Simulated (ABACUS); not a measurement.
## Energy of AlCo along an even scaling of the cell

System: AlCo (Pm-3m, 2 atoms in the cell).
Method: Kohn-Sham DFT of a periodic cell, PBEsol, PseudoDojo NC SR 0.4.1 PBEsol standard, spin-polarised (ABACUS 3.10.1).

The 7 runs differ only in the geometry, by an even scaling of the cell at fixed fractional positions. The structure derives from a Materials Project entry.

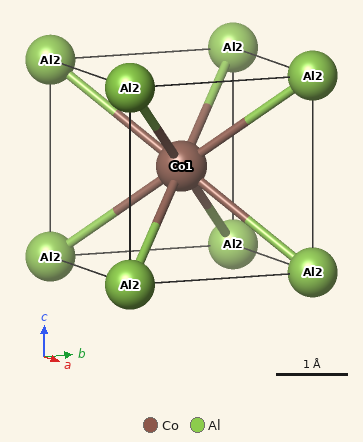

Figure 1. The structure of run 4 (ball-and-stick view of the cell of the calculation, seen slightly off an axis; atoms are numbered from 1 in the order of the input). An atom can appear more than once, as a periodic image.

### The input of run 4
```
INPUT_PARAMETERS
suffix              AlCo
calculation         scf
basis_type          pw
pseudo_dir          ./
symmetry            1
dft_functional      pbesol
ecutwfc             97
pseudo_rcut         7
nspin               2
nbands              15
ks_solver           dav
smearing_method     fd
smearing_sigma      0.00367493
scf_thr             1e-08
scf_nmax            100
mixing_type         broyden
mixing_beta         0.4
cal_force           1
cal_stress          1
out_chg             1
out_pot             2
out_elf             1
```

### File STRU of run 4
```
ATOMIC_SPECIES
Co 58.9332 Co.upf
Al 26.9815 Al.upf

LATTICE_CONSTANT
1.8897261246

LATTICE_VECTORS
2.8194032100 0.0000000000 0.0000000000
0.0000000000 2.8194032100 0.0000000000
0.0000000000 0.0000000000 2.8194032100

ATOMIC_POSITIONS
Direct

Co
0.0
1
0.5000000000 0.5000000000 0.5000000000 1 1 1 mag 2

Al
0.0
1
0.0000000000 0.0000000000 0.0000000000 1 1 1 mag 0
```

### File KPT of run 4
```
K_POINTS
0
Gamma
9 9 9 0 0 0
```

Command:
```bash
OMP_NUM_THREADS=1 mpirun -np 4 abacus > log
```

Run 2 has the same physical settings and fractional positions; its lattice vectors (Å) are:
```
   2.781298    0.000000    0.000000
   0.000000    2.781298    0.000000
   0.000000    0.000000    2.781298
```

### Results, with one run withheld

| run | volume per atom (Å³) | free energy per atom, from the lowest run given (meV) | pressure (GPa) |
| --- | --- | --- | --- |
| 1 | 10.533 | 30.59 | 14.52 |
| 2 | 10.758 | ? | ? |
| 3 | 10.982 | 3.87 | 4.80 |
| 4 | 11.206 | 0.00 | 0.67 |
| 5 | 11.430 | 1.63 | −3.03 |
| 6 | 11.654 | 8.22 | −6.37 |
| 7 | 11.878 | 19.27 | −9.37 |

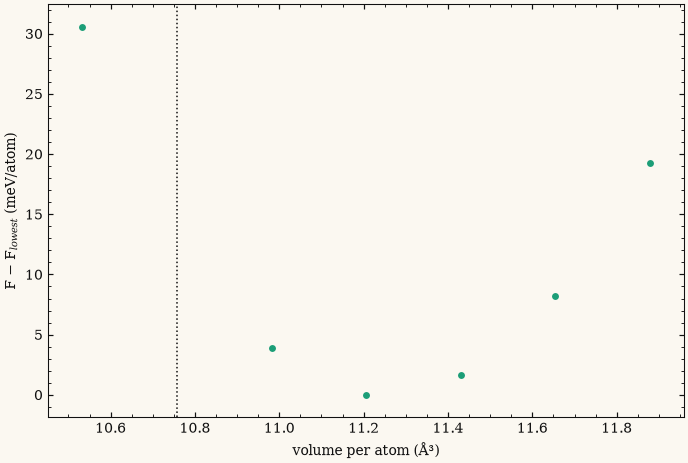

Figure 2. Free energy per atom of the runs given; the dotted line marks run 2.

Estimate the energy of run 2 from the others.

A cubic polynomial in V^(−2/3) (the Birch–Murnaghan form), fitted to the 6 runs given, misses them by at most 0.01 meV per atom. With x = V^(−2/3) − 0.19899 Å⁻², it reads F = −0.075342 − 157.47 x + 3.8448e+05 x² + 1.3724e+05 x³ (meV per atom). At run 2 it gives 13.81 meV per atom, and the run itself gives 13.84. The slope of the fit gives a pressure −dF/dV of 9.44 GPa there, and the run prints 9.40 GPa. The fit has its minimum at 11.248 Å³ per atom, where V d²F/dV² gives 193 GPa: the bulk modulus at this level, since symmetry fixes the shape and the positions.

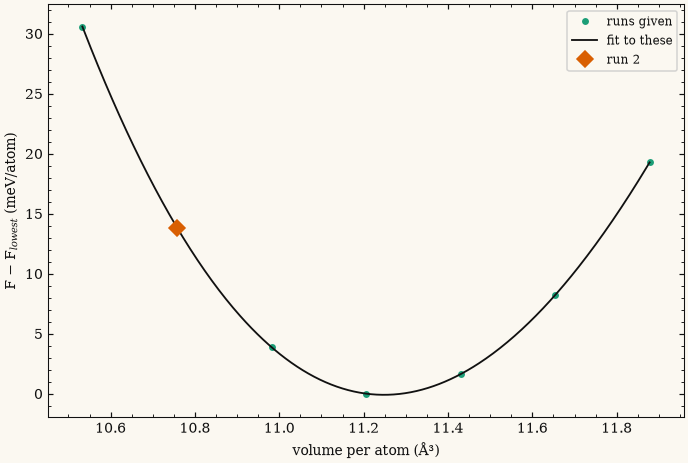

Figure 3. The fit and the withheld run.

### Some lines of the output (run 2)
```
[...]
 E_Fermi        1.1981584421         16.3017819192
 E_Fermi        1.1539608133         15.7004423290
 E_Fermi        1.1696603217         15.9140450998
 E_Fermi        1.1668207097         15.8754101957
 E_Fermi        1.1667120212         15.8739314132
 E_Fermi        1.1663927889         15.8695880346
 E_Fermi        1.1662987988         15.8683092336
 E_Fermi        1.1662909383         15.8682022867
 E_KS(sigma->0) -310.3859483324      -4223.0174764542
 E_Fermi        1.1662983659         15.8683033446
 final etot is -4223.0193946 eV
 EFERMI = 15.868303345 eV
 TOTAL-PRESSURE: 93.976761 KBAR
 !FINAL_ETOT_IS -4223.0193945562541558 eV
```

Wall-clock times with 2 atoms in the input: PBEsol equation of state (6 runs), 7.9 to 8.5 s each on 4 MPI ranks of Intel Xeon 6975P-C (Granite Rapids); PBEsol single point, 18 s on 4 MPI ranks of Intel Xeon Platinum 8375C (Ice Lake). This isn't a like-for-like benchmark. The hosts were shared with other jobs.
